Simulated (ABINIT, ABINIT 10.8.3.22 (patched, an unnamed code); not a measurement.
**How the form of the self-energy moves the gap of InP (F-43m)**

Aim: compare treatments of exchange, screening and correlation for the gap of InP (F-43m).

Program: ABINIT 10.8.3.22 (patched build). Level of theory: PBE and many-body steps on it, plane waves. Results are calculated unless marked as measured.

The database entry behind the starting cell differs from later determinations by our own check (0.1 to 0.3 % short, probably kX units), so it need not match the best structure at ambient conditions.

**1. Starting point**

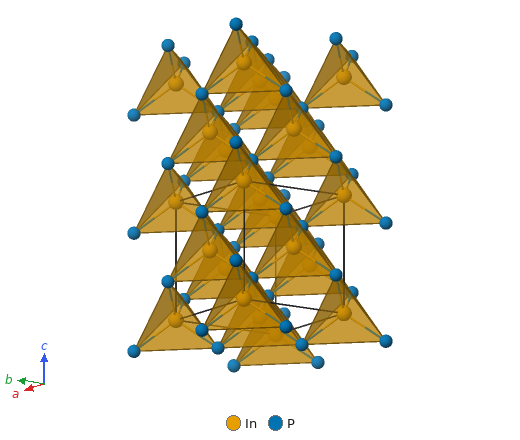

Start, viewed from a free direction; indium orange, phosphorus blue. 1×1×2 cells are drawn. This picture shows the conventional cell, with its axes. Some periodic images of atoms are drawn too.

As a file:

```cif
data_structure
_symmetry_space_group_name_H-M 'F-43m'
_symmetry_Int_Tables_number 216
_cell_length_a 5.8610
_cell_length_b 5.8610
_cell_length_c 5.8610
_cell_angle_alpha 90.000
_cell_angle_beta 90.000
_cell_angle_gamma 90.000
_cell_volume 201.33
loop_
_atom_site_label
_atom_site_type_symbol
_atom_site_symmetry_multiplicity
_atom_site_Wyckoff_symbol
_atom_site_fract_x
_atom_site_fract_y
_atom_site_fract_z
_atom_site_occupancy
In1 In 4 a 0.00000 0.00000 0.00000 1
P1 P 4 d 0.25000 0.25000 0.75000 1
```

The cell and positions come from the Crystallography Open Database and are kept as given unless a step says otherwise.

**2. Empty states on the mesh, 4×4×4 mesh, 98 bands**

This step: ABINIT 10.8.3.22 (patched build); DFT, PBE, plane waves, norm-conserving pseudopotentials.

The sums over transitions need many empty states on a uniform mesh; this step solves for them.

The input, run.abi:

```
acell 3*1.0 Angstrom
rprim 
  -0.000000000000 2.930500000000 2.930500000000
  2.930500000000 -0.000000000000 2.930500000000
  2.930500000000 2.930500000000 -0.000000000000
ntypat 2
znucl 49 15
natom 2
typat 1 2
xred 
  0.000000000000 0.000000000000 0.000000000000
  0.250000000000 0.250000000000 0.250000000000
pp_dirpath "pseudos"
pseudos "In.upf, P.upf"
ecut 31
ngkpt 4 4 4
nshiftk 1
shiftk 0 0 0
kptopt 1
chksymbreak 0
iscf -2
irdden 1
istwfk *1
nband 98
nbdbuf 8
tolwfr 1e-09
nstep 60
prtvol 0
indata_prefix "in"
outdata_prefix "out"
tmpdata_prefix "tmp"
```

Started as:

```console
abinit run.abi > log
```

Numbers of over 12 decimals in the logs are rounded to 6 here.

What it wrote:

```text
.Version 10.8.3.22 of ABINIT. v10.8.2 released Aug 2026.

 Symmetries : space group F-4 3 m (#216); Bravais cF (face-center cubic)
[... echo of the input left out ...]
== DATASET  1 ==================================================================
-   mpi_nproc: 1, omp_nthreads: -1 (-1 if OMP is not activated)

--- !DatasetInfo
iteration_state: {dtset: 1, }
dimensions: {natom: 2, nkpt: 8, mband: 98, nsppol: 1, nspinor: 1, nspden: 1, mpw: 2826, }
cutoff_energies: {ecut:  31.0, pawecutdg:  -1.0, }
[...]
2.73536    2.73536    2.74328    2.75533    2.75533    2.75533    2.81355    2.81355
   2.83581    2.83581    2.83581    2.98832    2.98898    2.98964    2.99969    3.00005
   3.00195    3.00427
 prteigrs : prtvol=0 or 1, do not print more k-points.

== END DATASET(S) ==============================================================
================================================================================

 -outvars: echo values of variables after computation  --------
            nband          98
             nkpt           8
          spgroup         216
 [... the other variables as echoed above ...]

 Calculation completed.
```

Elapsed: 60 s, on 1 MPI rank of Arm Neoverse V1, shared host; peak memory 0.09 GiB.

This step gave:

```yaml
gap: 0.7094 eV
k_of_the_valence_top: 0, 0, 0
k_of_the_conduction_bottom: 0, 0, 0
least_direct_gap: 0.7094 eV
k_points_computed: 8
lowest_point_of_the_top_converged_band_above_the_valence_top: 68.9618 eV
```

On this mesh the gap is 0.709 eV.

The density comes from a self-consistent run that is not shown.

**3. Screening, 4×4×4 mesh, 42 bands, screening to 114.3 eV**

The RPA dielectric matrix is built and inverted for each q.

This step: RPA screening on PBE, plane waves, norm-conserving pseudopotentials.

run.abi, as its differences from that of step 2:

```diff
@@ -20,10 +20,11 @@
 chksymbreak 0
-iscf -2
-irdden 1
 istwfk *1
-nband 98
-nbdbuf 8
-tolwfr 1e-09
-nstep 60
-prtvol 0
+occopt 1
+irdwfk 1
+optdriver 3
+nband 42
+ecuteps 4.2
+inclvkb 2
+awtr 1
+symchi 1
 indata_prefix "in"
```

Started as:

```console
abinit run.abi > log
```

What it wrote:

```text
.Version 10.8.3.22 of ABINIT. v10.8.2 released Aug 2026.

 Symmetries : space group F-4 3 m (#216); Bravais cF (face-center cubic)
[... echo of the input left out ...]
== DATASET  1 ==================================================================
-   mpi_nproc: 1, omp_nthreads: -1 (-1 if OMP is not activated)

--- !DatasetInfo
iteration_state: {dtset: 1, }
dimensions: {natom: 2, nkpt: 8, mband: 42, nsppol: 1, nspinor: 1, nspden: 1, mpw: 2826, }
cutoff_energies: {ecut:  31.0, pawecutdg:  -1.0, }
electrons: {nelect:   1.80000000E+01, charge:   0.00000000E+00, occopt:   1.00000000E+00, tsmear:   1.00000000E-02, }

 SCREENING: Calculation of the susceptibility and dielectric matrices

 Based on a program developped by R.W. Godby, V. Olevano, G. Onida, and L. Reining.
 Incorporated in ABINIT by V. Olevano, G.-M. Rignanese, and M. Torrent.
.Using double precision arithmetic ; gwpc =  8

[... cell and pseudopotentials left out ...]
--------------------------------------------------------------------------------

 ==== K-mesh for the wavefunctions ====
 Number of points in the irreducible wedge :     8
[... list of points left out ...]
 Together with 24 symmetry operations and time-reversal symmetry
 yields    64 points in the full Brillouin Zone.

 ==== Q-mesh for the screening function ====
 Number of points in the irreducible wedge :     8
[... list of points left out ...]
 Together with 24 symmetry operations and time-reversal symmetry
 yields    64 points in the full Brillouin Zone.

 setmesh: FFT mesh size selected  =    27x   27x   27
          total number of points  =        19683

 vcoul_init : cutoff-mode = AUXILIARY_FUNCTION
 q-points for optical limit:   1
     1)      0.000010    0.000020    0.000030

- screening: taking advantage of time-reversal symmetry
- Maximum band index for partially occupied states nbvw = 9
- Remaining bands to be divided among processors   nbcw = 33
- Number of bands treated by each node ~33

 Number of electrons calculated from density =   18.0000; Expected =   18.0000
 average of density, n =  0.052993
 r_s =    1.6516
 omega_plasma =   22.2058 [eV]

 calculating chi0 at frequencies [eV] :
  1    0.000000E+00    0.000000E+00
  2    0.000000E+00    2.220578E+01

--------------------------------------------------------------------------------
  q-point number  1        q = ( 0.000000, 0.000000, 0.000000) [r.l.u.]
--------------------------------------------------------------------------------
[... chi0 elements left out ...]
 For q-point:  0.000010 0.000020 0.000030
  dielectric constant =  42.9793
  dielectric constant without local fields =  45.5240

  Average fulfillment of the sum rule on Im[epsilon] for q-point    1 :     46.16  [%]
[... wings left out ...]
  q-point number  2        q = ( 0.250000, 0.000000, 0.000000) [r.l.u.]
--------------------------------------------------------------------------------
[... chi0 elements left out ...]
  Average fulfillment of the sum rule on Im[epsilon] for q-point    2 :     67.30  [%]

 [... 6 further q-points ...]
```

Elapsed: 19 s, on 1 MPI rank; peak memory 0.18 GiB.

Numbers from this step:

- ε∞ with local fields, on this mesh, along the program's q direction: 42.98
- the same without local fields: 45.52
- plasma frequency: 22.21 eV
- plane waves in the screening matrix: 137

Local fields lower ε∞ by 6 %. On a Γ-centred mesh this coarse the value itself is usually too large, while a short band sum pulls it down.

**4. G0W0, Godby-Needs plasmon pole**

The self-energy is evaluated for the states that the input lists, and the levels follow from it, in one-shot runs by the linearised quasiparticle equation.

This step: G0W0 on PBE, plane waves, norm-conserving pseudopotentials.

run.abi, as its differences from that of step 3:

```diff
@@ -23,8 +23,15 @@
 irdwfk 1
-optdriver 3
+optdriver 4
 nband 42
+gwcalctyp 0
+ecutsigx 31
+symsigma 1
+nkptgw 1
+kptgw 
+  0.0000000000 0.0000000000 0.0000000000
+bdgw 
+  7 13
 ecuteps 4.2
-inclvkb 2
-awtr 1
-symchi 1
+irdscr 1
+ppmodel 1
 indata_prefix "in"
```

Started as:

```console
abinit run.abi > log
```

What it wrote:

```text
.Version 10.8.3.22 of ABINIT. v10.8.2 released Aug 2026.

 Symmetries : space group F-4 3 m (#216); Bravais cF (face-center cubic)
[... echo of the input left out ...]
== DATASET  1 ==================================================================
-   mpi_nproc: 1, omp_nthreads: -1 (-1 if OMP is not activated)

--- !DatasetInfo
iteration_state: {dtset: 1, }
dimensions: {natom: 2, nkpt: 8, mband: 42, nsppol: 1, nspinor: 1, nspden: 1, mpw: 2826, }
cutoff_energies: {ecut:  31.0, pawecutdg:  -1.0, }
electrons: {nelect:   1.80000000E+01, charge:   0.00000000E+00, occopt:   1.00000000E+00, tsmear:   1.00000000E-02, }

 SIGMA: Calculation of the GW corrections

 Based on a program developped by R.W. Godby, V. Olevano, G. Onida, and L. Reining.
 Incorporated in ABINIT by V. Olevano, G.-M. Rignanese, and M. Torrent.
.Using double precision arithmetic ; gwpc =  8

[... cell and pseudopotentials left out ...]
--------------------------------------------------------------------------------

 ==== K-mesh for the wavefunctions ====
 Number of points in the irreducible wedge :     8
[... list of points left out ...]
 Together with 24 symmetry operations and time-reversal symmetry
 yields    64 points in the full Brillouin Zone.

 ==== Q-mesh for screening function ====
 Number of points in the irreducible wedge :     8
[... list of points left out ...]
 Together with 24 symmetry operations and time-reversal symmetry
 yields    64 points in the full Brillouin Zone.

 vcoul_init : cutoff-mode = AUXILIARY_FUNCTION
 q-points for optical limit:   1
     1)      0.000010    0.000020    0.000030
 setmesh: FFT mesh size selected  =    40x   40x   40
          total number of points  =        64000

 Number of electrons calculated from density =   18.0000; Expected =   18.0000
 average of density, n =  0.052993
 r_s =    1.6516
 omega_plasma =   22.2058 [eV]

 === KS Band Gaps ===
  >>>> For spin  1
   Minimum direct gap =   0.7094 [eV], located at k-point      :   0.0000  0.0000  0.0000
   Fundamental gap    =   0.7094 [eV], Top of valence bands at :   0.0000  0.0000  0.0000
                                       Bottom of conduction at :   0.0000  0.0000  0.0000
 SIGMA fundamental parameters:
 PLASMON POLE MODEL  1
 number of plane-waves for SigmaX                 2741
 number of plane-waves for SigmaC and W            137
 number of plane-waves for wavefunctions          2741
 number of bands                                    42
 number of independent spin polarizations            1
 number of spinorial components                      1
 number of k-points in IBZ                           8
 number of q-points in IBZ                           8
 number of symmetry operations                      24
 number of k-points in BZ                           64
 number of q-points in BZ                           64
 number of frequencies for dSigma/dE                 9
 frequency step for dSigma/dE [eV]                0.25
 number of omega for Sigma on real axis              0
 max omega for Sigma on real axis  [eV]           0.00
 zcut for avoiding poles [eV]                     0.10

 EPSILON^-1 parameters (SCR file):
 dimension of the eps^-1 matrix on file            137
 dimension of the eps^-1 matrix used               137
 number of plane-waves for wavefunctions          2741
 number of bands                                    42
 number of q-points in IBZ                           8
 number of frequencies                               2
 number of real frequencies                          1
 number of imag frequencies                          1

 matrix elements of self-energy operator (all in [eV])

 Perturbative Calculation

--- !SelfEnergy_ee
iteration_state: {dtset: 1, }
kpoint     : [   0.000,    0.000,    0.000, ]
spin       : 1
KS_gap     :    0.709
QP_gap     :    1.021
Delta_QP_KS:    0.312
data: !SigmaeeData |
     Band     E0 <VxcDFT>   SigX SigC(E0)      Z dSigC/dE  Sig(E)    E-E0       E
        7   4.474 -12.528 -14.199   1.736   0.773  -0.293 -12.478   0.050   4.524
        8   4.474 -12.528 -14.199   1.736   0.773  -0.293 -12.478   0.050   4.524
        9   4.474 -12.528 -14.199   1.736   0.773  -0.293 -12.478   0.050   4.524
       10   5.183 -11.291  -7.493  -3.337   0.787  -0.271 -10.929   0.362   5.545
       11   8.562 -10.216  -6.368  -3.571   0.792  -0.263  -9.996   0.219   8.781
       12   8.562 -10.216  -6.368  -3.571   0.792  -0.263  -9.996   0.219   8.781
       13   8.562 -10.216  -6.368  -3.571   0.792  -0.263  -9.996   0.219   8.781

== END DATASET(S) ==============================================================
================================================================================

 -outvars: echo values of variables after computation  --------
           etotal      0.0000000000E+00
            nband          42
             nkpt           8
          spgroup         216
 [... the other variables as echoed above ...]

 Calculation completed.
```

Elapsed: 5.2 s, on 1 MPI rank; peak memory 0.19 GiB.

This step gave:

| Quantity | Value |
| --- | --- |
| G0W0 gap on the points computed | 1.021 eV |
| starting gap on the mesh | 0.7094 eV |
| k of the valence top | 0, 0, 0 |
| k of the conduction bottom | 0, 0, 0 |
| Z at the valence top | 0.773 |
| Z at the conduction bottom | 0.787 |
| least direct G0W0 gap on the computed points | 1.021 eV |

The gap on the mesh goes from 0.71 eV to 1.02 eV, a correction of +0.31 eV.

**5. G0W0, Engel-Farid plasmon pole**

run.abi, as its differences from that of step 4:

```diff
@@ -35,3 +35,3 @@
 irdscr 1
-ppmodel 1
+ppmodel 4
 indata_prefix "in"
```

Started as:

```console
abinit run.abi > log
```

What it wrote:

```text
.Version 10.8.3.22 of ABINIT. v10.8.2 released Aug 2026.

 Symmetries : space group F-4 3 m (#216); Bravais cF (face-center cubic)
[... echo of the input left out ...]
== DATASET  1 ==================================================================
-   mpi_nproc: 1, omp_nthreads: -1 (-1 if OMP is not activated)

--- !DatasetInfo
iteration_state: {dtset: 1, }
dimensions: {natom: 2, nkpt: 8, mband: 42, nsppol: 1, nspinor: 1, nspden: 1, mpw: 2826, }
cutoff_energies: {ecut:  31.0, pawecutdg:  -1.0, }
electrons: {nelect:   1.80000000E+01, charge:   0.00000000E+00, occopt:   1.00000000E+00, tsmear:   1.00000000E-02, }

 SIGMA: Calculation of the GW corrections

 Based on a program developped by R.W. Godby, V. Olevano, G. Onida, and L. Reining.
 Incorporated in ABINIT by V. Olevano, G.-M. Rignanese, and M. Torrent.
.Using double precision arithmetic ; gwpc =  8

[... cell and pseudopotentials left out ...]
--------------------------------------------------------------------------------

 ==== K-mesh for the wavefunctions ====
 Number of points in the irreducible wedge :     8
[... list of points left out ...]
 Together with 24 symmetry operations and time-reversal symmetry
 yields    64 points in the full Brillouin Zone.

 ==== Q-mesh for screening function ====
 Number of points in the irreducible wedge :     8
[... list of points left out ...]
 Together with 24 symmetry operations and time-reversal symmetry
 yields    64 points in the full Brillouin Zone.

 vcoul_init : cutoff-mode = AUXILIARY_FUNCTION
 q-points for optical limit:   1
     1)      0.000010    0.000020    0.000030
 setmesh: FFT mesh size selected  =    40x   40x   40
          total number of points  =        64000

 Number of electrons calculated from density =   18.0000; Expected =   18.0000
[...]
number of q-points in BZ                           64
 number of frequencies for dSigma/dE                 9
 frequency step for dSigma/dE [eV]                0.25
 number of omega for Sigma on real axis              0
 max omega for Sigma on real axis  [eV]           0.00
 zcut for avoiding poles [eV]                     0.10

 EPSILON^-1 parameters (SCR file):
 dimension of the eps^-1 matrix on file            137
 dimension of the eps^-1 matrix used               137
 number of plane-waves for wavefunctions          2741
 number of bands                                    42
 number of q-points in IBZ                           8
 number of frequencies                               2
 number of real frequencies                          1
 number of imag frequencies                          1

 matrix elements of self-energy operator (all in [eV])

 Perturbative Calculation

--- !SelfEnergy_ee
iteration_state: {dtset: 1, }
kpoint     : [   0.000,    0.000,    0.000, ]
spin       : 1
KS_gap     :    0.709
QP_gap     :    0.964
Delta_QP_KS:    0.255
data: !SigmaeeData |
     Band     E0 <VxcDFT>   SigX SigC(E0)      Z dSigC/dE  Sig(E)    E-E0       E
        7   4.474 -12.528 -14.199   1.609   0.785  -0.275 -12.577  -0.048   4.425
        8   4.474 -12.528 -14.199   1.609   0.785  -0.275 -12.577  -0.048   4.425
        9   4.474 -12.528 -14.199   1.609   0.785  -0.275 -12.577  -0.048   4.425
       10   5.183 -11.291  -7.493  -3.539   0.799  -0.251 -11.084   0.206   5.389
       11   8.562 -10.216  -6.368  -3.615   0.803  -0.245 -10.029   0.187   8.748
       12   8.562 -10.216  -6.368  -3.615   0.803  -0.245 -10.029   0.187   8.748
       13   8.562 -10.216  -6.368  -3.615   0.803  -0.245 -10.029   0.187   8.748

== END DATASET(S) ==============================================================
================================================================================

 -outvars: echo values of variables after computation  --------
           etotal      0.0000000000E+00
            nband          42
             nkpt           8
          spgroup         216
 [... the other variables as echoed above ...]

 Calculation completed.
```

The job ended after 3.9 s (1 MPI rank; peak memory 0.19 GiB).

Numbers from this step:

```yaml
g0w0_gap_on_the_points_computed: 0.9640 eV
starting_gap_on_the_mesh: 0.7094 eV
k_of_the_valence_top: 0, 0, 0
k_of_the_conduction_bottom: 0, 0, 0
z_at_the_valence_top: 0.785
z_at_the_conduction_bottom: 0.799
least_direct_g0w0_gap_on_the_computed_points: 0.9640 eV
```

Against G0W0 in ABINIT (4×4×4 mesh, 42 bands, screening to 114.3 eV, Godby-Needs plasmon pole), the gap moves by −0.057 eV.

**6. G0W0, Hybertsen-Louie plasmon pole**

run.abi, as its differences from that of step 5:

```diff
@@ -35,3 +35,3 @@
 irdscr 1
-ppmodel 4
+ppmodel 2
 indata_prefix "in"
```

Started as:

```console
abinit run.abi > log
```

What it wrote:

```text
.Version 10.8.3.22 of ABINIT. v10.8.2 released Aug 2026.

 Symmetries : space group F-4 3 m (#216); Bravais cF (face-center cubic)
[... echo of the input left out ...]
== DATASET  1 ==================================================================
-   mpi_nproc: 1, omp_nthreads: -1 (-1 if OMP is not activated)

--- !DatasetInfo
iteration_state: {dtset: 1, }
dimensions: {natom: 2, nkpt: 8, mband: 42, nsppol: 1, nspinor: 1, nspden: 1, mpw: 2826, }
cutoff_energies: {ecut:  31.0, pawecutdg:  -1.0, }
[...]
11   8.562 -10.216  -6.368  -3.706   0.837  -0.194 -10.098   0.118   8.680
       12   8.562 -10.216  -6.368  -3.706   0.837  -0.194 -10.098   0.118   8.680
       13   8.562 -10.216  -6.368  -3.706   0.837  -0.194 -10.098   0.118   8.680

== END DATASET(S) ==============================================================
================================================================================

 -outvars: echo values of variables after computation  --------
           etotal      0.0000000000E+00
            nband          42
             nkpt           8
          spgroup         216
 [... the other variables as echoed above ...]

 Calculation completed.
```

Elapsed: 5.6 s, on 1 MPI rank; peak memory 0.19 GiB.

Numbers from this step:

- G0W0 gap on the points computed: 1.025 eV
- starting gap on the mesh: 0.7094 eV
- k of the valence top: 0, 0, 0
- k of the conduction bottom: 0, 0, 0
- least direct G0W0 gap on the computed points: 1.025 eV

Against G0W0 in ABINIT (4×4×4 mesh, 42 bands, screening to 114.3 eV, Godby-Needs plasmon pole), the gap moves by +0.004 eV.

[end of part 1 of 2]

[Paths, hosts, dates, memory and timing lines, banners, echoed tables and standing remarks are left out of the program output.]

[Logs are printed without paths, hosts, clocks, repeated set-up lines and the standing remarks that a program may print on its own settings, such as how far it seeks lower states.]

[Runs of the session that timed out or met a known fault of the program may be left out.]

[Hosts, paths, dates, database ids (printed as entryN), source tags and the programs' standing remarks are cut or masked in the printed files.]

[G0W0 gaps are taken among the corrected bands and points alone; a level outside them can change the order at an edge.]

[Where the unnamed code stands beside ABINIT at settings called matched, ABINIT's density can come from a denser mesh and the files from another edition; pairs whose starting gaps differed by over 0.03 eV were left out, so agreement reads better than it is.]
